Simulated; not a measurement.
# CH₃F₂STa: a spread of methods and bases

Aim: run CH₃F₂STa under a spread of inputs, and see what each costs and gives.

Program: an electronic-structure code, Gaussian basis. Level of theory: the settings change from run to run. These are calculated values, not measurements.

**1. The geometry**

The structure was relaxed beforehand with PBE0-D4 in a triple-zeta def2 set. Ta takes a core potential in def2 sets; no spin-orbit term is included.

SMILES `[CH3][Ta]([F])([F])=[S]`, 8 atoms, charge 0, spin multiplicity 1.

Atoms are counted from 1 here; the program's logs count them from 0.

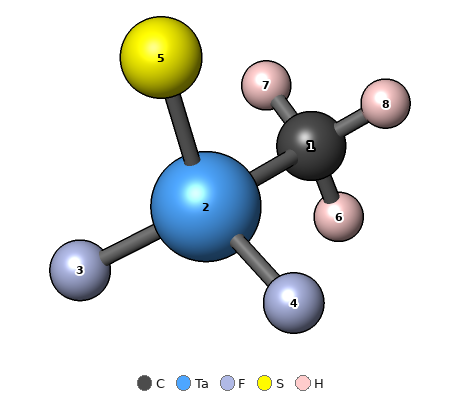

The geometry (carbon dark grey, tantalum blue, fluorine light blue, sulfur yellow, hydrogen pink); atoms are numbered from 1 in the order of the file.

As a file:

```xyz
8
CH3F2STa
C    -0.92735   -0.08956    0.60067
Ta    0.83887   -0.02823   -0.58464
F     1.98125   -1.33716    0.08933
F     0.30136   -0.23530   -2.35686
S     1.63018    1.94253   -0.24036
H    -1.40683   -1.06998    0.48859
H    -0.69362    0.07277    1.65684
H    -1.63176    0.68773    0.29063
```

**2. r2SCAN0/x2c-TZVPPall**

Options: D3(BJ) with three-body dispersion, relativity set to scalar.

Input file in.yaml:

```yaml
crystal:
  periodic: [false, false, false]
  atoms:
    - {symbol: C, position_ang: [-0.927351, -0.089557, 0.600668]}
    - {symbol: Ta, position_ang: [0.838873, -0.028225, -0.584640]}
    - {symbol: F, position_ang: [1.981247, -1.337163, 0.089328]}
    - {symbol: F, position_ang: [0.301358, -0.235300, -2.356863]}
    - {symbol: S, position_ang: [1.630185, 1.942525, -0.240358]}
    - {symbol: H, position_ang: [-1.406832, -1.069983, 0.488588]}
    - {symbol: H, position_ang: [-0.693620, 0.072768, 1.656845]}
    - {symbol: H, position_ang: [-1.631761, 0.687734, 0.290632]}
basis:
  gaussian: {orbitals: x2c-TZVPPall}
hamiltonian: {xc: {name: r2SCAN0}, dispersion: d3bjatm, pseudopotentials: {relativity: scalar}}
```

On the command line:

```sh
$ dft run in.yaml --threads 4 --pin off --events-out ev --progress --plain --max-ram 10444MiB
```

Output:

```text
Functional definition: r2SCAN0
  name "r2SCAN0"
  cite "Bursch, Neugebauer, Ehlert & Grimme, J. Chem. Phys. 156, 134105 (2022) doi:10.1063/5.0086040"
  cite "Furness, Kaplan, Ning, Perdew & Sun, J. Phys. Chem. Lett. 11, 8208 (2020) doi:10.1021/acs.jpclett.0c02405"
  cite "Furness, Kaplan, Ning, Perdew & Sun, J. Phys. Chem. Lett. 11, 9248 (2020) doi:10.1021/acs.jpclett.0c03077"
  parent r2scan
  parameter a = 0.25
  parameter k0 = 0.174
  parameter k1 = 0.065
  parameter a1 = 4.9479
  exchange = (1 - a)*r2scan_x(k0 = k0, k1 = k1, a1 = a1) + a*exact_x
  correlation = r2scan_c
1942 factors; their error is unknown
mean field evaluation 1: about -442073.4641 eV, gradient 7.5e1 eV
mean field evaluation 2: about -442040.5694 eV, gradient 1.6e2 eV
mean field evaluation 4: about -442082.6832 eV, gradient 1.2e1 eV
mean field evaluation 8: about -442083.0272 eV, gradient 1.1e-1 eV
mean field evaluation 16: about -442083.6033 eV, gradient 3.7e-4 eV
mean field -442083.60328000 eV, -16246.2727655112 hartree, gradient 2.7e-5 eV, S^2 0.000000; 0 other end points of the search recorded, 0 dependent functions left out
reference -442083.60329650 eV, -16246.2727661177 hartree; 58, 58 occupied and 216, 216 virtual orbitals, 1942 factors
Total energy: -442083.66430192 eV, -16246.2750080255 hartree
Relativity: scalar
```

It took 12 s on 4 threads of Arm Neoverse V2, shared host; peak memory 1.1 GiB.

**3. wB97X/ANO-RCC-VTZP**

Set apart from the defaults: atoms shaken by 0.08 Å, a grid of angular degree 11, the search for lower states set to full.

Input file in.yaml:

```yaml
crystal:
  periodic: [false, false, false]
  atoms:
    - {symbol: C, position_ang: [-0.883034, -0.149405, 0.701211]}
    - {symbol: Ta, position_ang: [0.749767, -0.000827, -0.531615]}
    - {symbol: F, position_ang: [1.956357, -1.268952, 0.001150]}
    - {symbol: F, position_ang: [0.367106, -0.141454, -2.410108]}
    - {symbol: S, position_ang: [1.697496, 2.111597, -0.350352]}
    - {symbol: H, position_ang: [-1.464018, -0.812261, 0.511440]}
    - {symbol: H, position_ang: [-0.572730, -0.025267, 1.646069]}
    - {symbol: H, position_ang: [-1.802492, 0.712192, 0.300134]}
basis:
  gaussian: {orbitals: ANO-RCC-VTZP, final_grid: {core_spheres: 5, valence_spheres: 4, degree: 11}}
hamiltonian: {xc: {name: wB97X}}
scf: {lower_state_search: full}
output: {forces: true}
```

The command is unchanged.

Output (excerpt; [...] marks lines left out):

```text
Functional definition: wB97X
  name "wB97X"
  cite "Chai & Head-Gordon, J. Chem. Phys. 128, 084106 (2008) doi:10.1063/1.2834918"
  cite "Becke, J. Chem. Phys. 107, 8554 (1997) doi:10.1063/1.475007"
[...]
  # The coefficients of nought are those of the uniform gas.
[...]
      + exact_x_lr(omega)
[...]
      + integral(e_c_pw_opposite_spin*poly(b97_u_opposite, 1, cos1, cos2, cos3, cos4))
2348 factors; their error is unknown
361 factors; integrals over basis functions are off by at most 1.2e-5 eV
[...]
mean field -442107.01955198 eV, -16247.1332976345 hartree, gradient 4.9e-5 eV, S^2 0.000000; 2 other end points of the search recorded, 0 dependent functions left out
[...]
reference -442107.01948526 eV, -16247.1332951823 hartree; 58, 58 occupied and 212, 212 virtual orbitals, 2348 factors
Total energy: -442107.01948526 eV, -16247.1332951823 hartree
Relativity: scalar
Atom 0 at    -0.883034    -0.149405     0.701211 Å, force     1.943020    10.050649    -2.854794 eV/Å
Atom 1 at     0.749767    -0.000827    -0.531615 Å, force     2.402806     4.794014    -3.183628 eV/Å
Atom 2 at     1.956357    -1.268952     0.001150 Å, force     0.236459    -0.518799     0.325628 eV/Å
Atom 3 at     0.367106    -0.141454    -2.410108 Å, force     0.020284    -0.274997     1.969304 eV/Å
Atom 4 at     1.697496     2.111597    -0.350352 Å, force    -1.781920    -3.810067     0.101389 eV/Å
Atom 5 at    -1.464018    -0.812261     0.511440 Å, force    -6.538568    -9.286965    -1.642634 eV/Å
Atom 6 at    -0.572730    -0.025267     1.646069 Å, force     0.538779     0.611708     3.750794 eV/Å
Atom 7 at    -1.802492     0.712192     0.300134 Å, force     3.179141    -1.565543     1.533941 eV/Å
Dipole moment:    -0.644531    -0.629285     0.284954 e Å
```

Wall time 42 s (4 threads of Arm Neoverse V2, shared host); peak memory 2 GiB.

Largest force 11.476 eV/Å, dipole 4.54 D.

**4. r2SCAN0/ANO-RCC-VTZP**

Options: atoms shaken by 0.08 Å, a point charge of 1.00 e beside it, D3(BJ) with three-body dispersion.

Input file in.yaml:

```yaml
crystal:
  periodic: [false, false, false]
  atoms:
    - {symbol: C, position_ang: [-0.905061, -0.031578, 0.547451]}
    - {symbol: Ta, position_ang: [0.903634, -0.065069, -0.656681]}
    - {symbol: F, position_ang: [1.972211, -1.428491, 0.075722]}
    - {symbol: F, position_ang: [0.197533, -0.082959, -2.432905]}
    - {symbol: S, position_ang: [1.551383, 1.868615, -0.245016]}
    - {symbol: H, position_ang: [-1.345393, -0.959102, 0.432606]}
    - {symbol: H, position_ang: [-0.567517, -0.043702, 1.651965]}
    - {symbol: H, position_ang: [-1.599938, 0.705133, 0.419570]}
basis:
  gaussian: {orbitals: ANO-RCC-VTZP, point_charges: [{charge: 1.00, position_ang: [5.139, -0.390, 0.949]}]}
hamiltonian: {xc: {name: r2SCAN0}, dispersion: d3bjatm}
```

Same command.

Output (excerpt; [...] marks lines left out):

```text
Functional definition: r2SCAN0
  name "r2SCAN0"
  cite "Bursch, Neugebauer, Ehlert & Grimme, J. Chem. Phys. 156, 134105 (2022) doi:10.1063/5.0086040"
  cite "Furness, Kaplan, Ning, Perdew & Sun, J. Phys. Chem. Lett. 11, 8208 (2020) doi:10.1021/acs.jpclett.0c02405"
  cite "Furness, Kaplan, Ning, Perdew & Sun, J. Phys. Chem. Lett. 11, 9248 (2020) doi:10.1021/acs.jpclett.0c03077"
  parent r2scan
[...]
2423 factors; their error is unknown
[...]
mean field -442078.51209069 eV, -16246.0856677549 hartree, gradient 3.5e-5 eV, S^2 0.000000; 0 other end points of the search recorded, 0 dependent functions left out
reference -442078.51211143 eV, -16246.0856685171 hartree; 58, 58 occupied and 212, 212 virtual orbitals, 2423 factors
Total energy: -442078.57369304 eV, -16246.0879315997 hartree
Relativity: scalar
```

It took 21 s on 4 threads of Arm Neoverse V2, shared host; peak memory 1.4 GiB.

**5. PBEsol/def2-mTZVPP**

This run has a point charge of 1.00 e beside it, D4 dispersion.

Input file in.yaml:

```yaml
crystal:
  periodic: [false, false, false]
  atoms:
    - {symbol: C, position_ang: [-0.927351, -0.089557, 0.600668]}
    - {symbol: Ta, position_ang: [0.838873, -0.028225, -0.584640]}
    - {symbol: F, position_ang: [1.981247, -1.337163, 0.089328]}
    - {symbol: F, position_ang: [0.301358, -0.235300, -2.356863]}
    - {symbol: S, position_ang: [1.630185, 1.942525, -0.240358]}
    - {symbol: H, position_ang: [-1.406832, -1.069983, 0.488588]}
    - {symbol: H, position_ang: [-0.693620, 0.072768, 1.656845]}
    - {symbol: H, position_ang: [-1.631761, 0.687734, 0.290632]}
basis:
  gaussian: {orbitals: def2-mTZVPP, point_charges: [{charge: 1.00, position_ang: [4.675, -0.611, 0.533]}]}
hamiltonian: {xc: {name: PBEsol}, dispersion: d4}
output: {forces: true}
```

The command is unchanged.

Output (excerpt; [...] marks lines left out):

```text
Functional definition: PBEsol
  name "PBEsol"
  cite "Perdew et al., Phys. Rev. Lett. 100, 136406 (2008) doi:10.1103/PhysRevLett.100.136406"
  cite "Perdew, Burke & Ernzerhof, Phys. Rev. Lett. 77, 3865 (1996) doi:10.1103/PhysRevLett.77.3865"
  parent pbesol
[...]
1247 factors; their error is unknown
[...]
mean field -18864.85927738 eV, -693.2707913826 hartree, gradient 5.0e-5 eV, S^2 0.000000; 0 other end points of the search recorded, 0 dependent functions left out
[...]
reference -18864.85931508 eV, -693.2707927683 hartree; 28, 28 occupied and 117, 117 virtual orbitals, 1247 factors
Total energy: -18864.92224158 eV, -693.2731052744 hartree
Atom 0 at    -0.927351    -0.089557     0.600668 Å, force     0.552978     0.044791    -0.297681 eV/Å
Atom 1 at     0.838873    -0.028225    -0.584640 Å, force    -1.661544    -0.069493    -0.639872 eV/Å
Atom 2 at     1.981247    -1.337163     0.089328 Å, force     1.268800    -0.724116     0.533394 eV/Å
Atom 3 at     0.301358    -0.235300    -2.356863 Å, force     0.053198     0.076663     0.032648 eV/Å
Atom 4 at     1.630185     1.942525    -0.240358 Å, force     0.541526     0.558950     0.200231 eV/Å
Atom 5 at    -1.406832    -1.069983     0.488588 Å, force    -0.138947    -0.322659    -0.084741 eV/Å
Atom 6 at    -0.693620     0.072768     1.656845 Å, force     0.048909     0.098866     0.390965 eV/Å
Atom 7 at    -1.631761     0.687734     0.290632 Å, force    -0.262673     0.285896    -0.084715 eV/Å
Dipole moment:    -0.883511    -0.201423     0.027552 e Å
```

Run time: 1.3 s. Hardware: 4 threads of Arm Neoverse V2, shared host.

Largest force 1.782 eV/Å, dipole 4.35 D.

**6. BHLYP/x2c-TZVPPall**

Set apart from the defaults: D3(BJ) dispersion, the search for lower states set to full.

Changes to in.yaml since step 5:

```diff
@@ -12,4 +12,4 @@
 basis:
-  gaussian: {orbitals: def2-mTZVPP, point_charges: [{charge: 1.00, position_ang: [4.675, -0.611, 0.533]}]}
-hamiltonian: {xc: {name: PBEsol}, dispersion: d4}
-output: {forces: true}
+  gaussian: {orbitals: x2c-TZVPPall}
+hamiltonian: {xc: {name: BHLYP}, dispersion: d3bj}
+scf: {lower_state_search: full}
```

Same command.

Output (excerpt; [...] marks lines left out):

```text
Functional definition: BHLYP
  name "BHLYP"
  cite "Becke, J. Chem. Phys. 98, 1372 (1993) doi:10.1063/1.464304"
  cite "Becke, Phys. Rev. A 38, 3098 (1988) doi:10.1103/PhysRevA.38.3098"
  cite "Lee, Yang & Parr, Phys. Rev. B 37, 785 (1988) doi:10.1103/PhysRevB.37.785"
[...]
2081 factors; their error is unknown
[...]
mean field -442083.22273364 eV, -16246.2587806904 hartree, gradient 3.3e-5 eV, S^2 0.000000; 2 other end points of the search recorded, 0 dependent functions left out
reference -442083.22293329 eV, -16246.2587880272 hartree; 58, 58 occupied and 216, 216 virtual orbitals, 2081 factors
Total energy: -442083.53468670 eV, -16246.2702447540 hartree
Relativity: scalar
```

It took 18 s on 4 threads of Arm Neoverse V2, shared host; peak memory 1.3 GiB.

(Part 1 of 2 ends here.)
